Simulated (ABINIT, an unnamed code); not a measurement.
# NaHO (P2_1/m): G0W0 with ABINIT, start to end, part 3 of 3

Wanted: ground state, empty states, screening and self-energy for NaHO (P2_1/m).

ABINIT 10.8.3; LDA and many-body steps on it, plane waves. Known limits of the many-body steps: not at the basis limit; coarse k mesh.

So far. Step 4 (Empty states on the mesh, 4×4×2 mesh, 207 bands): On this mesh the gap is 2.933 eV. Step 5 (Screening, 4×4×2 mesh, 199 bands, screening to 217.7 eV): Local fields lower ε∞ by 10 %. On a Γ-centred mesh this coarse the value itself is usually too large, while a short band sum pulls it down.

### Step 6. Self-energy, 4×4×2 mesh, 199 bands, screening to 217.7 eV

The self-energy is evaluated for the states that the input lists, and the levels follow from it, in one-shot runs by the linearised quasiparticle equation.

This step: G0W0 on LDA, plane waves, norm-conserving pseudopotentials.

run.abi reads:

```
acell 3*1.0 Angstrom
rprim 
  3.377892849400 0.000000000000 0.000000000000
  0.000000000000 3.372063600000 0.000000000000
  -1.555168605400 0.000000000000 5.386956247000
ntypat 3
znucl 11 1 8
natom 6
typat 1 1 2 2 3 3
xred 
  0.667027160000 0.250000000000 0.818371550000
  0.332972840000 0.750000000000 0.181628450000
  0.959471820000 0.250000000000 0.419055050000
  0.040528180000 0.750000000000 0.580944950000
  0.146226840000 0.750000000000 0.759474810000
  0.853773160000 0.250000000000 0.240525190000
pp_dirpath "pseudos"
pseudos "Na.upf, H.upf, O.upf"
ecut 38
ngkpt 4 4 2
nshiftk 1
shiftk 0 0 0
kptopt 1
chksymbreak 0
istwfk *1
occopt 1
irdwfk 1
optdriver 4
nband 199
gwcalctyp 0
ecutsigx 38
symsigma 1
nkptgw 1
kptgw 
  0.0000000000 0.0000000000 0.0000000000
bdgw 
  15 18
ecuteps 8
irdscr 1
ppmodel 1
indata_prefix "in"
outdata_prefix "out"
tmpdata_prefix "tmp"
```

The run is started by

```bash
$ OMP_NUM_THREADS=1 mpirun -n 4 abinit run.abi > log
```

Numbers of over 12 decimals in the logs are rounded to 6 here.

What it wrote:

```text
.Version 10.8.3 of ABINIT. v10.8.2 released Aug 2026.

 Symmetries : space group P2_1/m (# 11); Bravais mP (primitive monocl.)
[... echo of the input left out ...]
== DATASET  1 ==================================================================
-   mpi_nproc: 4, omp_nthreads: 1 (-1 if OMP is not activated)

--- !DatasetInfo
iteration_state: {dtset: 1, }
dimensions: {natom: 6, nkpt: 18, mband: 199, nsppol: 1, nspinor: 1, nspden: 1, mpw: 4656, }
cutoff_energies: {ecut:  38.0, pawecutdg:  -1.0, }
electrons: {nelect:   3.20000000E+01, charge:   0.00000000E+00, occopt:   1.00000000E+00, tsmear:   1.00000000E-02, }

 SIGMA: Calculation of the GW corrections

 Based on a program developped by R.W. Godby, V. Olevano, G. Onida, and L. Reining.
 Incorporated in ABINIT by V. Olevano, G.-M. Rignanese, and M. Torrent.
.Using double precision arithmetic ; gwpc =  8

[... cell and pseudopotentials left out ...]
--------------------------------------------------------------------------------

 ==== K-mesh for the wavefunctions ====
 Number of points in the irreducible wedge :    18
[... list of points left out ...]
 Together with  4 symmetry operations and time-reversal symmetry
 yields    32 points in the full Brillouin Zone.

 ==== Q-mesh for screening function ====
 Number of points in the irreducible wedge :    18
[... list of points left out ...]
 Together with  4 symmetry operations and time-reversal symmetry
 yields    32 points in the full Brillouin Zone.

 vcoul_init : cutoff-mode = AUXILIARY_FUNCTION
 q-points for optical limit:   1
     1)      0.000010    0.000020    0.000030
 setmesh: FFT mesh size selected  =    36x   36x   60
          total number of points  =        77760

 Number of electrons calculated from density =   32.0000; Expected =   32.0000
 average of density, n =  0.077280
 r_s =    1.4564
 omega_plasma =   26.8157 [eV]

 === KS Band Gaps ===
  >>>> For spin  1
   Minimum direct gap =   2.9329 [eV], located at k-point      :   0.0000  0.0000  0.0000
   Fundamental gap    =   2.9329 [eV], Top of valence bands at :   0.0000  0.0000  0.0000
                                       Bottom of conduction at :   0.0000  0.0000  0.0000
 SIGMA fundamental parameters:
 PLASMON POLE MODEL  1
 number of plane-waves for SigmaX                 4635
 number of plane-waves for SigmaC and W            431
 number of plane-waves for wavefunctions          4635
 number of bands                                   199
 number of independent spin polarizations            1
 number of spinorial components                      1
 number of k-points in IBZ                          18
 number of q-points in IBZ                          18
 number of symmetry operations                       4
 number of k-points in BZ                           32
 number of q-points in BZ                           32
 number of frequencies for dSigma/dE                 9
 frequency step for dSigma/dE [eV]                0.25
 number of omega for Sigma on real axis              0
 max omega for Sigma on real axis  [eV]           0.00
 zcut for avoiding poles [eV]                     0.10

 EPSILON^-1 parameters (SCR file):
 dimension of the eps^-1 matrix on file            431
 dimension of the eps^-1 matrix used               431
 number of plane-waves for wavefunctions          4635
 number of bands                                   199
 number of q-points in IBZ                          18
 number of frequencies                               2
 number of real frequencies                          1
 number of imag frequencies                          1

 matrix elements of self-energy operator (all in [eV])

 Perturbative Calculation

--- !SelfEnergy_ee
iteration_state: {dtset: 1, }
kpoint     : [   0.000,    0.000,    0.000, ]
spin       : 1
KS_gap     :    2.933
QP_gap     :    5.966
Delta_QP_KS:    3.033
data: !SigmaeeData |
     Band     E0 <VxcDFT>   SigX SigC(E0)      Z dSigC/dE  Sig(E)    E-E0       E
       15  -0.566 -18.933 -24.972   3.930   0.788  -0.269 -20.595  -1.662  -2.228
       16  -0.356 -19.230 -25.098   3.867   0.788  -0.269 -20.807  -1.576  -1.932
       17   2.577 -10.275  -5.723  -2.868   0.865  -0.156  -8.818   1.457   4.034
       18   8.167  -9.751  -4.415  -3.337   0.870  -0.149  -8.011   1.740   9.907

== END DATASET(S) ==============================================================
================================================================================

 -outvars: echo values of variables after computation  --------
           etotal      0.0000000000E+00
            nband         199
             nkpt          18
          spgroup          11
 [... the other variables as echoed above ...]

 Calculation completed.
```

Numbers from this step:

| Item | Value |
| --- | --- |
| G0W0 gap on the points computed | 5.966 eV |
| starting gap on the mesh | 2.933 eV |
| k of the valence top | 0, 0, 0 |
| k of the conduction bottom | 0, 0, 0 |
| Z at the valence top | 0.788 |
| Z at the conduction bottom | 0.865 |
| least direct G0W0 gap on the computed points | 5.966 eV |

The gap on the mesh goes from 2.93 eV to 5.97 eV, a correction of +3.03 eV.

Limits: finite bands, cutoff and mesh; coarse k mesh. v1 is the top filled band, c1 the lowest empty one. Levels before and after the correction, in eV, zero at the valence-band top of each column:

```csv
,conduction bottom,valence top
Kohn-Sham,2.93,0.00
G0W0,5.97,0.00
```

|  | level | energy (eV) |
| --- | --- | --- |
| Kohn-Sham | Γ v2 | -0.211 |
| Kohn-Sham | Γ v1 | 0.000 |
| Kohn-Sham | Γ c1 | 2.933 |
| Kohn-Sham | Γ c2 | 8.523 |
| G0W0 | Γ v2 | -0.296 |
| G0W0 | Γ v1 | 0.000 |
| G0W0 | Γ c1 | 5.966 |
| G0W0 | Γ c2 | 11.839 |

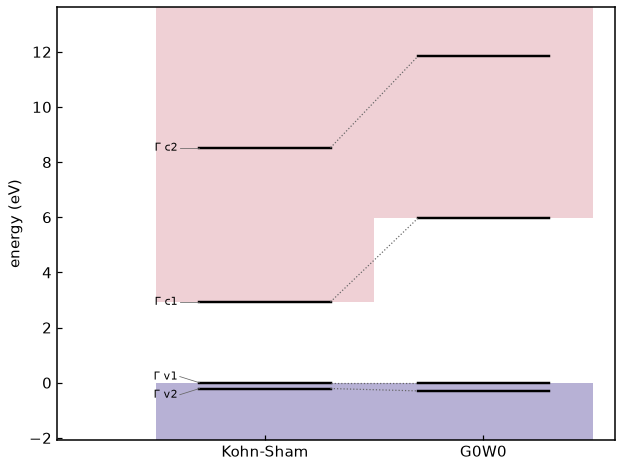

Levels before and after the correction. Shaded: valence and conduction bands.

### Step 8. Outcome

| Item | Value |
| --- | --- |
| LDA gap | 2.93 eV, direct |
| G0W0 gap on the mesh | 5.97 eV |
| GW settings | 4×4×2 mesh, 199 bands, screening to 217.7 eV, Godby-Needs plasmon pole |
| known limits | not at the basis limit; coarse k mesh |

What this shows: G0W0 moves the gap on the mesh from 2.93 eV to 5.97 eV (+3.03 eV), with Z of 0.79 and 0.86 at the edges. Local fields lower the RPA ε∞ on this mesh from 2.65 to 2.40; a Γ-centred mesh this coarse tends to raise both, most where the direct gap is narrow, while a short band sum lowers them. Only 1 of the mesh's irreducible points was corrected, so a valley elsewhere could overtake. Bands and cutoff are finite, so the gap is not at the basis limit. The miss can reach some tenths of an eV and take either sign; the mesh is an error of its own. In the G0W0 run levels were corrected at 1 k point alone, so a gap called «on the mesh» is the least over those, and an edge elsewhere would be missed. The 4×4×2 mesh is coarse for this cell, which bears on the long-range parts of exchange and screening.

[Paths, hosts, dates, memory and timing lines, banners, echoed tables and standing remarks are left out of the program output.]

[Logs are printed without paths, hosts, clocks, repeated set-up lines and the standing remarks that a program may print on its own settings, such as how far it seeks lower states.]

[Runs of the session that timed out or met a known fault of the program may be left out.]

[Hosts, paths, dates, database ids (printed as entryN), source tags and the programs' standing remarks are cut or masked in the printed files.]

[G0W0 gaps are taken among the corrected bands and points alone; a level outside them can change the order at an edge.]

[Where the unnamed code stands beside ABINIT at settings called matched, ABINIT's density can come from a denser mesh and the files from another edition; pairs whose starting gaps differed by over 0.03 eV were left out, so agreement reads better than it is.]
